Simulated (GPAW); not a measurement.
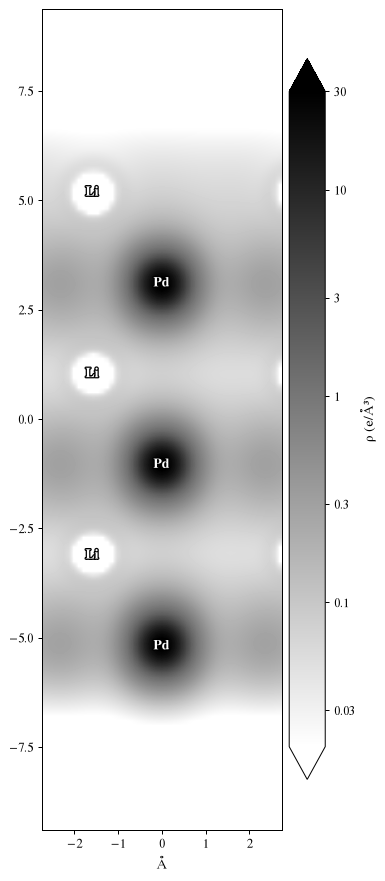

LiPd (slab). Valence charge density (pseudo) on the (110) plane of the calculation cell, a cut from vacuum to vacuum.

Not relaxed (largest force 0.3 eV/Å).

The calculation used GPAW, GPAW Kohn-Sham DFT of a periodic cell, PBE, GPAW PAW data sets (gpaw-data 1.2.1).

The density is the valence pseudo-density of a PAW calculation; it isn't the true density close to the nuclei.

```yaml
crystal:
  lattice:
    - [2.76700, 0.00000, 0.00000]
    - [-1.38350, 2.39629, 0.00000]
    - [0.00000, 0.00000, 25.37250]
  atoms:
    - { symbol: Pd, position: [0.00000, 0.00000, 0.29560] }
    - { symbol: Li, position: [0.66667, 0.33333, 0.37736] }
    - { symbol: Pd, position: [0.00000, 0.00000, 0.45912] }
    - { symbol: Li, position: [0.66667, 0.33333, 0.54088] }
    - { symbol: Pd, position: [0.00000, 0.00000, 0.62264] }
    - { symbol: Li, position: [0.66667, 0.33333, 0.70440] }
```

Q: What does the map show?

A: The section cuts through Pd and Li sites.
Li–Pd (2.62 Å): ρ at the midpoint is about 0.23 e/Å³.
The density dies away to nearly zero in the vacuum.

Cost: a run of the PBE single point behind this (6 atoms in its input) took 3.1 min on one thread of Arm Neoverse V1. The host was shared with other jobs, which can slow a run.
